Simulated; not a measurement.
Geometry relaxation of Nb₂SnC (part 1 of 2)

The run: geometry relaxation of Nb₂SnC (8 atoms in the cell). Method and program: DFT, PBE, plane waves, PAW, no spin polarisation.

The structure derives from a Materials Project entry.

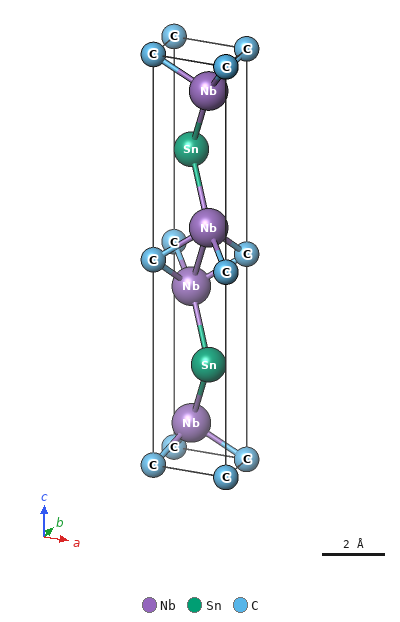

Fig. 1: The input geometry (ball-and-stick view of the cell of the calculation, seen slightly off an axis).

## Input file
```yaml
crystal:
  lattice:
    - [3.1954865828, 0.0, 0.0]
    - [-1.5977432914, 2.7673725581, 0.0]
    - [0.0, 0.0, 13.6477662147]
  atoms:
    - { symbol: Nb, position: [0.3333333333, 0.6666666667, 0.0834714857] }
    - { symbol: Nb, position: [0.3333333333, 0.6666666667, 0.4165285143] }
    - { symbol: Nb, position: [0.6666666667, 0.3333333333, 0.5834714857] }
    - { symbol: Nb, position: [0.6666666667, 0.3333333333, 0.9165285143] }
    - { symbol: Sn, position: [0.3333333333, 0.6666666667, 0.75] }
    - { symbol: Sn, position: [0.6666666667, 0.3333333333, 0.25] }
    - { symbol: C, position: [0.0, 0.0, 0.0] }
    - { symbol: C, position: [0.0, 0.0, 0.5] }
basis:
  ecutwfc: 420
kpoints:
  mp_grid: { grid: [6, 6, 1] }
hamiltonian:
  xc: pbe
scf:
  occupations: { method: fermi_dirac, width: 0.15 }
output:
  forces: true
  stress: true
  eigenvalues: true
  write_density: true
  write_potential: true
  elf: true
  volumetric_format: npy
relax:
  adjacent_minimum: "off"
  f_tol: 0.01
  max_steps: 30
  cell: { stress_tol: 0.1, fix: [volume] }
```

Run on 1 thread of Arm Neoverse V1, 24 GiB of memory available, shared host.

Launch command:
```bash
dft run input.yaml --threads 1 --pin off --max-ram 2560MiB --backend cpu --events-out ev --progress --plain --runs-dir out
```

## Output
```
band count auto-derived: 54 (N_el = 88.0; filled up to band 44; 53 by the electrons, moments and atoms)
Engine: dft, aarch64-unknown-linux-gnu
Pseudopotentials: kind: paw
Pseudopotential: Nb, paw, valence charge 13, recommended cutoff 420 eV (normal), Nb.paw
Pseudopotential: Sn, paw, valence charge 14, recommended cutoff 420 eV (normal), Sn.paw
Pseudopotential: C, paw, valence charge 4, recommended cutoff 420 eV (normal), C.paw
Functional definition: PBE
  parameter kappa = 0.804
  parameter beta = 0.06672455060314922
  exchange = pbe_x(kappa = kappa, mu = beta*pi^2/3)
  correlation = pbe_c(beta = beta)
Crystal: 8 atoms, lattice volume = 120.689 Å³
Basis set: ecut = 420 eV, 2409 PW (Γ), exchange–correlation on 48×48×192 points (8 copies of the dense FFT grid, shifted against one another)
Bands: 54, of which v1, the nominal top of the filled ones, is band 44 counted from 1 (43 counted from 0)
Symmetry: 24 space group operations
Space group: P63/mmc (ITA 194), of the structure as read, at distance tolerance 4.9e-5 Å
k-points: 7 of 36
Non-local potential: Nb, projectors of the file, l = 0: 3, l = 1: 2, l = 2: 2, l = 3: 1
Non-local potential: Sn, projectors of the file, l = 0: 2, l = 1: 2, l = 2: 2, l = 3: 2
Non-local potential: C, projectors of the file, l = 0: 2, l = 1: 2, l = 2: 1
PAW form: soft (Blöchl's): semilocal exchange-correlation on the pseudo side does not see the compensation charge
PAW one-centre angular grid: Nb, 590 points (default); XC on 64 Gauss nodes
PAW one-centre angular grid: Sn, 590 points (default); XC on 64 Gauss nodes
PAW one-centre angular grid: C, 110 points (default); XC on 64 Gauss nodes
Initial density: superposition of atomic densities (neutral atoms: chi_scale 0, normalization atom), corrected by the library's trained network
Initial wavefunctions: pseudopotential atomic-orbital guess
Functional: x = pbe(κ = 0.804, μ = 0.2195149727645171), c = pbe(β = 0.06672455060314922)
SCF iter   1: F=—  HF=-30762.916081 eV  |F-HF|=—  |Δ(HF+E_count)|=         —  Δρ=3.53e-3  dr2=1.17e-2  ethr=1.77e-3  ⟨swp⟩=5.7  Hψ=1441  notcnv=0
preconditioner: auto → Kerker (q_TF=auto, 2.588 Å⁻¹)  [metal: Δε(μ)=0.165 eV  Ē_g=12.758 eV  σ=0.150 eV  W_gap=0.27  n_scr=40 (ndim 8)  ℏωp=25.3 eV  f_vac=0.000  D(μ)=3.68/eV (n_scr^D=28)]
SCF iter   2: F=—  HF=-30762.915931 eV  |F-HF|=—  |Δ(HF+E_count)|=   1.50e-4  Δρ=2.05e-3  dr2=5.28e-3  ethr=1.34e-5  ⟨swp⟩=2.1  Hψ=599  notcnv=0
SCF iter   3: F=—  HF=-30762.915617 eV  |F-HF|=—  |Δ(HF+E_count)|=   3.14e-4  Δρ=2.84e-4  dr2=2.90e-4  ethr=6.00e-6  ⟨swp⟩=2.3  Hψ=515  notcnv=0
SCF iter   4: F=—  HF=-30762.915557 eV  |F-HF|=—  |Δ(HF+E_count)|=   5.93e-5  Δρ=8.32e-5  dr2=2.93e-5  ethr=3.30e-7  ⟨swp⟩=2.9  Hψ=637  notcnv=0
SCF iter   5: F=—  HF=-30762.915563 eV  |F-HF|=—  |Δ(HF+E_count)|=   5.53e-6  Δρ=3.30e-5  dr2=1.88e-6  ethr=3.33e-8  ⟨swp⟩=2.0  Hψ=436  notcnv=0
SCF iter   6: F=-30762.915563 eV  HF=-30762.915563 eV  |F-HF|=2.65e-8  |Δ(HF+E_count)|=   6.01e-9  Δρ=6.18e-6  dr2=5.84e-8  ethr=1.14e-10  ⟨swp⟩=8.4  Hψ=2538  notcnv=0
SCF 1 converged in 6 iterations: F = -30762.915563 eV  dr2 = 5.84e-8
  greatest PAW one-centre occupation: 0.998 electrons in one spin orbital (limit 2), on the Nb atom at site 3 (counted from 0), in its partial waves of l = 0
relax step   1: F+E_penalty+E_count = -30762.91556298 eV  Δ(F+E_penalty+E_count) = +0.000e0 eV  max|allowed force component| = 3.498e-1 eV/Å  Δτ_max = 0.0000 Å  P = +12.404 GPa  Ω = 120.689 Å³  fix = [volume]  reactions: volume +12.404 GPa  (6 SCF iters, dr2 threshold 1.00e-7 eV, accepted)
Basis set: ecut = 420 eV, 2385 PW (Γ), exchange–correlation on 48×48×192 points (8 copies of the dense FFT grid, shifted against one another)
Initial density: handed on by an earlier stage of this run
Initial wavefunctions: those handed on with the density
iter 1 solved again at ethr=8.27e-5 eV; its pass at ethr=3.10e-3 eV (dr2=7.28e-2 eV) is discarded
SCF iter   1: F=—  HF=-30762.930215 eV  |F-HF|=—  |Δ(HF+E_count)|=         —  Δρ=3.99e-3  dr2=6.90e-2  ethr=8.27e-5  ⟨swp⟩=1.3  Hψ=1408  notcnv=0
preconditioner: auto → Kerker (q_TF=auto, 2.588 Å⁻¹)  [metal: Δε(μ)=0.140 eV  Ē_g=12.770 eV  σ=0.150 eV  W_gap=0.23  n_scr=40 (ndim 8)  ℏωp=25.3 eV  f_vac=0.000  D(μ)=4.01/eV (n_scr^D=28)]
SCF iter   2: F=—  HF=-30762.923659 eV  |F-HF|=—  |Δ(HF+E_count)|=   6.56e-3  Δρ=2.09e-3  dr2=2.74e-2  ethr=7.84e-5  ⟨swp⟩=1.0  Hψ=378  notcnv=0
SCF iter   3: F=—  HF=-30762.919499 eV  |F-HF|=—  |Δ(HF+E_count)|=   4.16e-3  Δρ=4.46e-4  dr2=1.36e-3  ethr=3.11e-5  ⟨swp⟩=2.0  Hψ=458  notcnv=0
SCF iter   4: F=—  HF=-30762.919254 eV  |F-HF|=—  |Δ(HF+E_count)|=   2.45e-4  Δρ=9.96e-5  dr2=2.45e-5  ethr=1.55e-6  ⟨swp⟩=2.0  Hψ=478  notcnv=0
SCF iter   5: F=—  HF=-30762.919261 eV  |F-HF|=—  |Δ(HF+E_count)|=   7.35e-6  Δρ=2.57e-5  dr2=8.87e-7  ethr=2.78e-8  ⟨swp⟩=2.0  Hψ=500  notcnv=0
SCF iter   6: F=-30762.919261 eV  HF=-30762.919261 eV  |F-HF|=2.21e-8  |Δ(HF+E_count)|=   3.97e-8  Δρ=5.54e-6  dr2=3.45e-8  ethr=9.09e-10  ⟨swp⟩=10.7  Hψ=2572  notcnv=0
SCF 2 converged in 6 iterations: F = -30762.919261 eV  dr2 = 3.45e-8
relax step   2: F+E_penalty+E_count = -30762.91926136 eV  Δ(F+E_penalty+E_count) = -3.698e-3 eV  max|allowed force component| = 2.801e-1 eV/Å  Δτ_max = 0.0238 Å  P = +10.979 GPa  Ω = 120.689 Å³  energy of the carried Pulay correction = -6.230e-17 eV  fix = [volume]  reactions: volume +10.979 GPa  (6 SCF iters, dr2 threshold 8.00e-7 eV, accepted)
iter 1 solved again at ethr=1.58e-5 eV; its pass at ethr=3.10e-3 eV (dr2=1.39e-2 eV) is discarded
SCF iter   1: F=—  HF=-30762.927427 eV  |F-HF|=—  |Δ(HF+E_count)|=         —  Δρ=1.73e-3  dr2=1.32e-2  ethr=1.58e-5  ⟨swp⟩=1.3  Hψ=1349  notcnv=0
preconditioner: auto → Kerker (q_TF=auto, 2.588 Å⁻¹)  [metal: Δε(μ)=0.145 eV  Ē_g=12.728 eV  σ=0.150 eV  W_gap=0.23  n_scr=40 (ndim 8)  ℏωp=25.3 eV  f_vac=0.000  D(μ)=3.83/eV (n_scr^D=28)]
SCF iter   2: F=—  HF=-30762.926137 eV  |F-HF|=—  |Δ(HF+E_count)|=   1.29e-3  Δρ=9.09e-4  dr2=5.31e-3  ethr=1.50e-5  ⟨swp⟩=1.1  Hψ=379  notcnv=0
SCF iter   3: F=—  HF=-30762.925330 eV  |F-HF|=—  |Δ(HF+E_count)|=   8.07e-4  Δρ=1.93e-4  dr2=2.72e-4  ethr=6.03e-6  ⟨swp⟩=2.0  Hψ=450  notcnv=0
SCF iter   4: F=—  HF=-30762.925307 eV  |F-HF|=—  |Δ(HF+E_count)|=   2.37e-5  Δρ=4.20e-5  dr2=4.44e-6  ethr=3.09e-7  ⟨swp⟩=2.0  Hψ=477  notcnv=0
iter 5 did not close the SCF: its close was put off for the readings that it lacked (scf_convergence_deferred on its scf_iter line)
SCF iter   5: F=-30762.925306 eV  HF=-30762.925306 eV  |F-HF|=7.50e-8  |Δ(HF+E_count)|=   7.21e-7  Δρ=1.13e-5  dr2=1.69e-7  ethr=5.05e-9  ⟨swp⟩=2.0  Hψ=512  notcnv=0
SCF iter   6: F=-30762.925306 eV  HF=-30762.925306 eV  |F-HF|=5.73e-9  |Δ(HF+E_count)|=   1.09e-8  Δρ=2.60e-6  dr2=7.51e-9  ethr=1.92e-10  ⟨swp⟩=7.1  Hψ=2471  notcnv=0
SCF 3 converged in 6 iterations: F = -30762.925306 eV  dr2 = 7.51e-9
relax step   3: F+E_penalty+E_count = -30762.92530599 eV  Δ(F+E_penalty+E_count) = -6.045e-3 eV  max|allowed force component| = 3.870e-3 eV/Å  Δτ_max = 0.0105 Å  P = +11.562 GPa  Ω = 120.689 Å³  fix = [volume]  reactions: volume +11.562 GPa  (6 SCF iters, dr2 threshold 8.00e-7 eV, accepted)
Initial wavefunctions: pseudopotential atomic-orbital guess (no wavefunctions were taken with the density)
iter 1 solved again at ethr=3.34e-8 eV; its pass at ethr=3.10e-3 eV (dr2=2.94e-5 eV) is discarded
SCF iter   1: F=—  HF=-30762.925304 eV  |F-HF|=—  |Δ(HF+E_count)|=         —  Δρ=1.01e-5  dr2=2.11e-8  ethr=3.34e-8  ⟨swp⟩=4.0  Hψ=2521  notcnv=0
preconditioner: auto → Kerker (q_TF=auto, 2.588 Å⁻¹)  [metal: Δε(μ)=0.135 eV  Ē_g=12.739 eV  σ=0.150 eV  W_gap=0.22  n_scr=40 (ndim 8)  ℏωp=25.3 eV  f_vac=0.000  D(μ)=3.84/eV (n_scr^D=28)]
SCF iter   2: F=—  HF=-30762.925318 eV  |F-HF|=—  |Δ(HF+E_count)|=   1.38e-5  Δρ=5.29e-6  dr2=5.91e-9  ethr=2.40e-11  ⟨swp⟩=2.4  Hψ=711  notcnv=0
SCF iter   3: F=—  HF=-30762.925318 eV  |F-HF|=—  |Δ(HF+E_count)|=   1.48e-8  Δρ=8.44e-7  dr2=5.18e-10  ethr=6.72e-12  ⟨swp⟩=2.0  Hψ=500  notcnv=0
iter 4 did not close the SCF: its close was put off for the readings that it lacked (scf_convergence_deferred on its scf_iter line)
SCF iter   4: F=-30762.925318 eV  HF=-30762.925318 eV  |F-HF|=3.64e-11  |Δ(HF+E_count)|=  1.86e-10  Δρ=2.00e-7  dr2=6.57e-11  ethr=1.00e-12  ⟨swp⟩=2.0  Hψ=489  notcnv=0
iter 5 did not close the SCF: its close was put off for the readings that it lacked (scf_convergence_deferred on its scf_iter line)
SCF iter   5: F=-30762.925318 eV  HF=-30762.925318 eV  |F-HF|=1.09e-11  |Δ(HF+E_count)|=  1.09e-11  Δρ=4.80e-8  dr2=4.64e-12  ethr=1.00e-12  ⟨swp⟩=1.0  Hψ=378  notcnv=0
iter 6 did not close the SCF: its close was put off for the readings that it lacked (scf_convergence_deferred on its scf_iter line)
SCF iter   6: F=-30762.925318 eV  HF=-30762.925318 eV  |F-HF|=0.00e0  |Δ(HF+E_count)|=    0.00e0  Δρ=1.03e-8  dr2=2.76e-13  ethr=1.00e-12  ⟨swp⟩=1.0  Hψ=378  notcnv=0
iter 7 did not close the SCF: its close was put off for the readings that it lacked (scf_convergence_deferred on its scf_iter line)
SCF iter   7: F=-30762.925318 eV  HF=-30762.925318 eV  |F-HF|=7.28e-12  |Δ(HF+E_count)|=  7.28e-12  Δρ=3.21e-9  dr2=2.35e-14  ethr=1.00e-12  ⟨swp⟩=1.0  Hψ=378  notcnv=0
SCF iter   8: F=-30762.925318 eV  HF=-30762.925318 eV  |F-HF|=1.09e-11  |Δ(HF+E_count)|=  1.82e-11  Δρ=1.01e-9  dr2=1.28e-15  ethr=1.00e-12  ⟨swp⟩=3.3  Hψ=1101  notcnv=0
SCF 4 converged in 8 iterations: F = -30762.925318 eV  dr2 = 1.28e-15
relax step   4: F+E_penalty+E_count = -30762.92531778 eV  Δ(F+E_penalty+E_count) = -1.179e-5 eV  max|allowed force component| = 3.885e-3 eV/Å  Δτ_max = 0.0000 Å  P = +11.562 GPa  Ω = 120.689 Å³  fix = [volume]  reactions: volume +11.562 GPa  stress off target by 2.37e-2 GPa on what of the cell is left free  SCF on the basis re-selected at this cell (its energy is not comparable with the rows above)  (8 SCF iters)
```

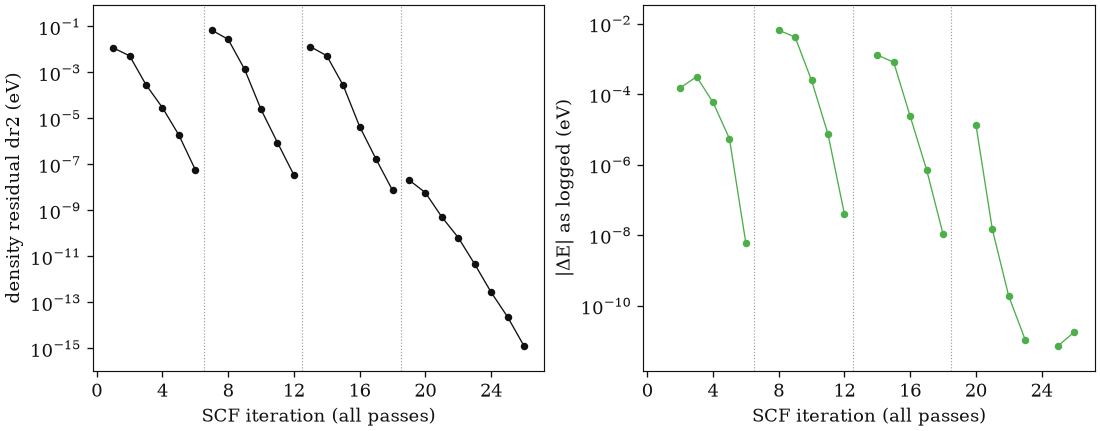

Fig. 2: Convergence of the self-consistent field: density residual dr2 and size of the energy change against the SCF iteration. The dotted lines part the SCF passes of the relaxation: geometry steps, rejected trials and re-solves on a re-selected basis. The passes take 6, 6, 6 and 8 iterations.

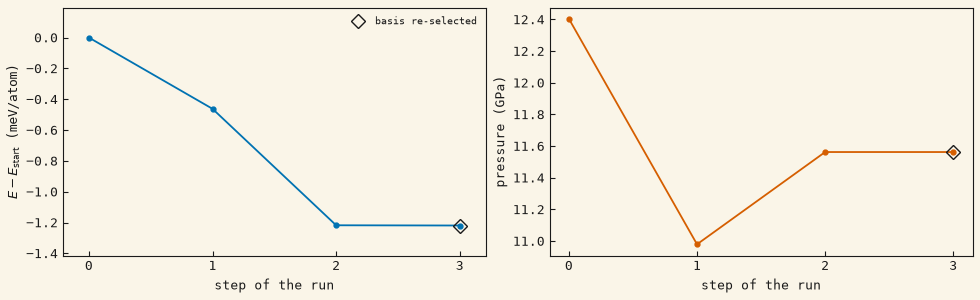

Fig. 3: Progress of the relaxation, step by step (the first geometry is step 0 here and step 1 in the log). After 2 geometry steps the energy has fallen by 1.2 meV per atom. The largest force component goes from 0.35 to 0.0039 eV/Å. The pressure goes from 12.40 to 11.56 GPa. The largest moves relative to the cell, 0.013 Å, are those of Nb1, Nb2, Nb3 and Nb4. C and Sn stay in place. Among the contacts that change: Nb1–Nb4 2.932 → 2.957 Å, Nb1–C7 2.168 → 2.175 Å, Nb1–Sn6 2.927 → 2.921 Å. The space group stays P6_3/mmc (No. 194). A last SCF at the same geometry on a re-selected plane-wave basis shifts the energy by next to nothing (0.0 meV per atom). (Atoms are counted from 1 in the order of the input.)

The PBE fixed-volume relaxation behind this (8 atoms in its input) took 15 s of wall time on one thread of Arm Neoverse V1. The machine was shared with other jobs. The program was a development build.
